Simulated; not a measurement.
# Se (Im-3m): relaxations under a series of pressures from a Python script

How does Se (Im-3m) give way under pressure? The task is relaxations under a series of pressures, for Se (Im-3m).

Computed with an electronic-structure code through its Python package. Level of theory: DFT PBE, plane waves, PAW.

## (1) Starting point

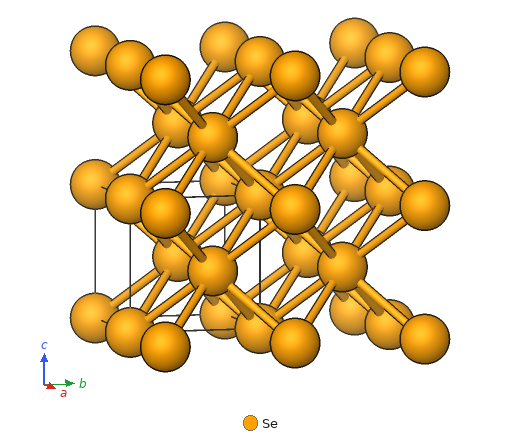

The starting structure, viewed slightly off an axis; selenium orange. 2×2×2 cells are drawn. The cell is the conventional one. Atoms on cell faces are repeated.

The script holds or builds the structure itself.

## (2) The code

Input file compress_se.py:

```python
"""Volume and enthalpy of Se against pressure."""

import dft as az
from ase import Atoms
import numpy as np
import pandas as pd

def edges_and_angles(cell):
    cell = np.asarray(cell)
    a, b, c = np.linalg.norm(cell, axis=1)
    cosines = cell[1] @ cell[2] / (b * c), cell[0] @ cell[2] / (a * c), cell[0] @ cell[1] / (a * b)
    return (a, b, c, *np.degrees(np.arccos(cosines)))


def main() -> None:
    atoms = Atoms(
        ["Se"],
        scaled_positions=[
            [0.0, 0.0, 0.0],
        ],
        cell=[
            [-1.4038, 1.4038, 1.4038],
            [1.4038, -1.4038, 1.4038],
            [1.4038, 1.4038, -1.4038],
        ],
        pbc=True,
    )
    xtal = az.Crystal.from_ase(atoms)

    job = xtal.calculation()
    job = job.scf(tolerance=1e-08)
    job = job.kpoints(10, 10, 10)
    job = job.functional("PBE")
    job = job.occupations("Gaussian", width=0.1)

    # H = F + PV, with 1 GPa A^3 = 1/160.21766 eV
    rows = []
    for pressure in [0, 5, 10, 20]:
        outcome = job.relax(cell=True, pressure=pressure, force_tolerance=0.05, max_steps=60).run(threads=1, pin="off")
        cell = outcome.lattice.cell_ang
        n_atoms = len(outcome.lattice.sites)
        volume = abs(np.linalg.det(cell)) / n_atoms
        enthalpy = outcome.report["free_energy_ev"] / n_atoms + pressure * volume / 160.21766
        rows.append((pressure, volume, enthalpy, *edges_and_angles(cell)))
        print(f"{pressure} GPa done: {volume:.4f} A^3/atom")

    table = pd.DataFrame(rows, columns=["P_GPa", "V_A3_atom", "H_eV_atom", "a", "b", "c", "alpha", "beta", "gamma"])
    print(table.round(4).to_string(index=False))
    p, v = np.array([row[0] for row in rows], float), np.array([row[1] for row in rows])
    print("mean bulk modulus between rows (GPa):", np.round(-np.diff(p) / np.diff(np.log(v)), 1))


if __name__ == "__main__":
    main()
```

## (3) The calls as engine input

The engine receives this input (first run):

```yaml
crystal:
  lattice:
    - [-1.4038, 1.4038, 1.4038]
    - [1.4038, -1.4038, 1.4038]
    - [1.4038, 1.4038, -1.4038]
  atoms:
    - { symbol: Se, position: [0.0, 0.0, 0.0] }
kpoints:
  mp_grid:
    grid: [10, 10, 10]
hamiltonian:
  xc: pbe
scf:
  convergence:
    dr2_threshold: 1.0e-08
  occupations:
    method: gaussian
    width: 0.1
relax:
  f_tol: 0.05
  max_steps: 60
  cell:
    p_target: 0.0
```

## (4) Running it

The run is started by

```console
python compress_se.py
```

What it wrote:

```text
DeckWarning: basis.ecutwfc = 420 eV, auto-derived from the records' recommended cutoffs: set by Se (normal level)
DeckWarning: relax.cell: scf.convergence.dr2_threshold = 1e-8 eV is looser than the 1e-10 eV advised for a relaxation that steers and ends on the stress (1e-10 eV for each atom of the cell: 1). What an SCF threshold leaves in a stress goes as its square root, and in the free energy as the threshold itself, and one threshold admits the most on a small cell: of the crystals measured, under no [...]
0 GPa done: 20.3160 A^3/atom
5 GPa done: 19.1002 A^3/atom
10 GPa done: 18.2098 A^3/atom
20 GPa done: 16.9281 A^3/atom
 P_GPa  V_A3_atom  H_eV_atom      a      b      c    alpha     beta    gamma
     0    20.3160 -5468.4620 2.9773 2.9773 2.9773 109.4712 109.4712 109.4712
     5    19.1002 -5467.8481 2.9167 2.9167 2.9167 109.4712 109.4712 109.4712
    10    18.2098 -5467.2665 2.8706 2.8706 2.8706 109.4712 109.4712 109.4712
    20    16.9281 -5466.1724 2.8016 2.8016 2.8016 109.4712 109.4712 109.4712
mean bulk modulus between rows (GPa): [ 81.  104.7 137. ]
```

(Warnings from the package without file and line, shortened.)

Run time: 27 s. Hardware: 1 thread of Arm Neoverse V1, shared host; peak memory 0.39 GiB.

Lines on the test bed's own set-up are left out of the output.

## (5) The runs side by side

One row for each of the 4 runs:

| run | pressure asked (GPa) | energy from run 1 (meV/atom) | final volume (Å³/atom) | pressure (GPa) | SCF cycles in all | CPU time (s) |
| --- | --- | --- | --- | --- | --- | --- |
| 1 | 0 | 0.00 | 20.32 | 0.00 | 62 | 7.2 |
| 2 | 5 | 17.79 | 19.10 | 5.00 | 60 | 7.1 |
| 3 | 10 | 58.88 | 18.21 | 10.01 | 52 | 6 |
| 4 | 20 | 176.41 | 16.93 | 20.00 | 48 | 5.7 |

Energies are free energies F = E - TS of the smeared occupations. 

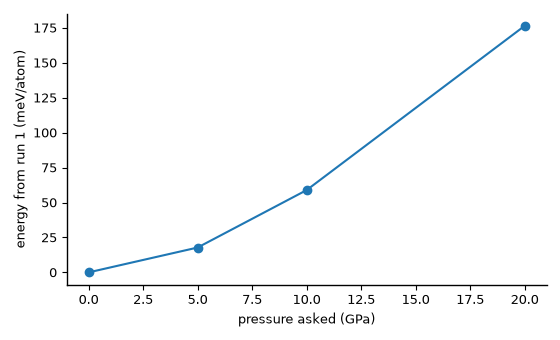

Energy against pressure asked; lines join the points.

## (6) How the relaxation of run 1 went

Relaxation path:

```
step  E - E(step 1) (eV/cell)  largest force component (eV/Å)  pressure (GPa)  volume (Å³)
   1                   0.0000                          0.0000          169.14        11.07
   2                  -1.3701                          0.0000           93.31        12.79
   3                  -2.1702                          0.0000           48.91        14.65
   4                  -2.6068                          0.0000           20.69        16.74
   5                  -2.7527                          0.0000            1.25        19.02
   6                  -2.7534                          0.0000           -0.11        19.22
   7                  -2.7534                          0.0000            0.00        19.20
   8                  -2.8021                          0.0000            4.49        19.20
   9                  -2.8146                          0.0000            1.60        19.88
  10                  -2.8167                          0.0000           -0.06        20.33
  11                  -2.8167                          0.0000            0.00        20.32
  12                  -2.8168                          0.0000            0.00        20.32
```

Step 1 is the start. Steps 8, 12 each repeat the geometry before them on a plane-wave basis chosen anew, so the energy can jump there without any move.

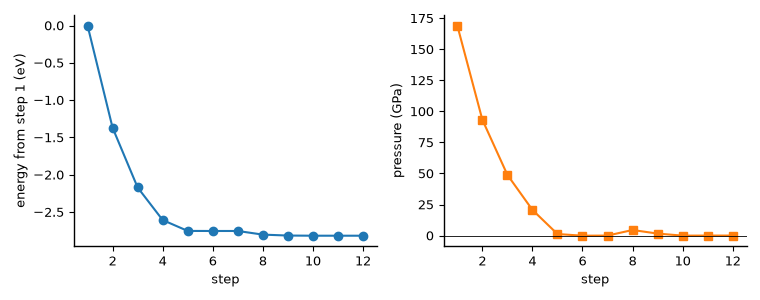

Energy and pressure along the relaxation.

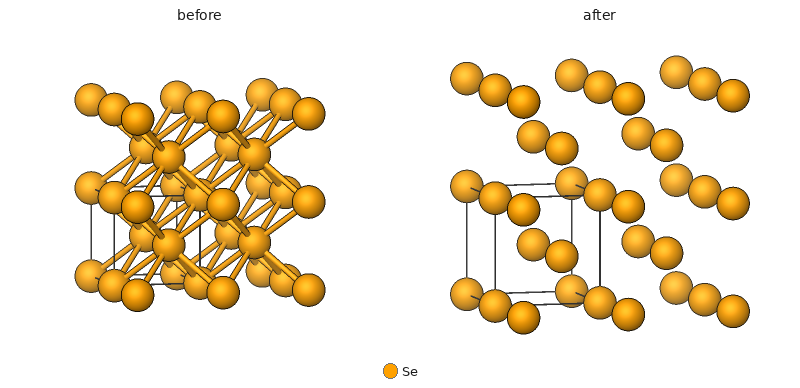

The structure before (left) and after (right) the relaxation, drawn at the same scale.

Lengths and angles in the start's conventional setting:

«Before» is this run's own start.

|  | before | after | change |
| --- | --- | --- | --- |
| a (Å) | 2.808 | 3.438 | +22.4 % |
| b (Å) | 2.808 | 3.438 | +22.4 % |
| c (Å) | 2.808 | 3.438 | +22.4 % |
| volume (Å³/atom) | 11.07 | 20.32 | +83.6 % |
| shortest distance (Å) | 2.431 | 2.977 | +22.4 % |
| space group (0.01 Å) | Im-3m | Im-3m | same |

The run keeps the 48 symmetry operations of the start, so it could not have lowered the symmetry.

## (7) Path of the relaxation of run 4

Relaxation path:

```csv
step,E - E(step 1) (eV/cell),largest force component (eV/Å),pressure (GPa),volume (Å³)
1,0.0000,0.0000,169.14,11.07
2,-1.3558,0.0000,94.10,12.76
3,-2.1620,0.0000,49.38,14.63
4,-2.5233,0.0000,27.02,16.18
5,-2.6231,0.0000,19.32,16.87
6,-2.6153,0.0000,19.98,16.81
7,-2.6246,0.0000,21.17,16.81
8,-2.6390,0.0000,20.10,16.92
9,-2.6404,0.0000,20.00,16.93
10,-2.6404,0.0000,20.00,16.93
```

Step 1 is the start. Steps 7, 10 each repeat the geometry before them on a plane-wave basis chosen anew, so the energy can jump there without any move.

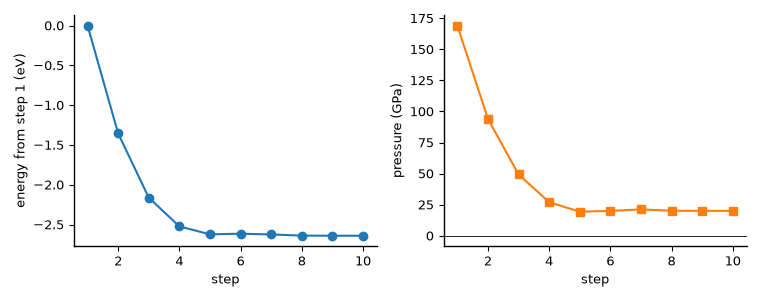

Energy and pressure along the relaxation.

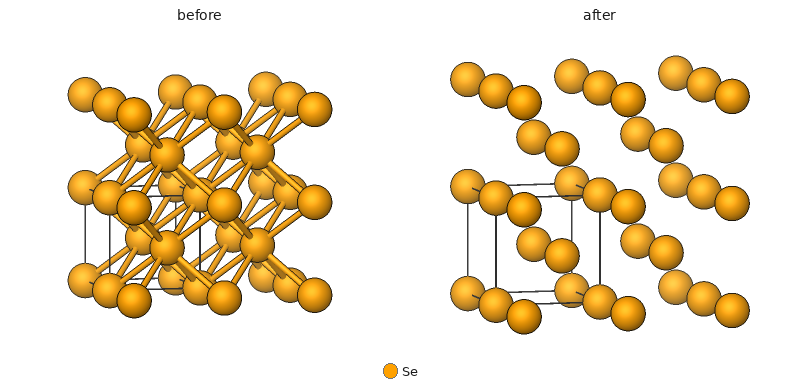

The structure before (left) and after (right) the relaxation, drawn at the same scale.

Lengths and angles in the start's conventional setting:

«Before» is this run's own start.

|  | before | after | change |
| --- | --- | --- | --- |
| a (Å) | 2.808 | 3.235 | +15.2 % |
| b (Å) | 2.808 | 3.235 | +15.2 % |
| c (Å) | 2.808 | 3.235 | +15.2 % |
| volume (Å³/atom) | 11.07 | 16.93 | +53.0 % |
| shortest distance (Å) | 2.431 | 2.802 | +15.2 % |
| space group (0.01 Å) | Im-3m | Im-3m | same |

The run keeps the 48 symmetry operations of the start, so it could not have lowered the symmetry.

Under a set pressure the enthalpy E + pV is minimised, so E itself may rise.

## (8) What came out

```
                                   quantity            value
bulk modulus between neighbouring pressures    81 to 137 GPa
                              runs compared                4
                            range of energy  176.41 meV/atom
```

**Reading.** The crystal stiffens as it is compressed. The volume falls from 20.32 Å³ an atom at 0 GPa to 16.93 at 20 GPa, by 16.7 %. Between 0 and 5 GPa, -V dP/dV is about 81 GPa, a mean over that step. In run 1, over 9 moves the cell grew by 83.6 % in volume, and the space group stayed Im-3m. In run 4, the volume grew by 53.0 % over 7 moves under the 20 GPa asked, and the space group stayed Im-3m. Notes:
- At a fixed pressure a relaxation lowers the enthalpy F + PV, while F alone can rise.
- The mesh is modest for a metal, so energies can be off by several to tens of meV an atom and pressures by half a GPa or more; differences at equal mesh fare better.
- Edges and angles that the script prints are those of the cell as typed, here a primitive one.
- This isn't the structure that Se takes at ambient conditions.
- Symmetry holds the cell in this phase, so another phase that may be stable under pressure is not reached.
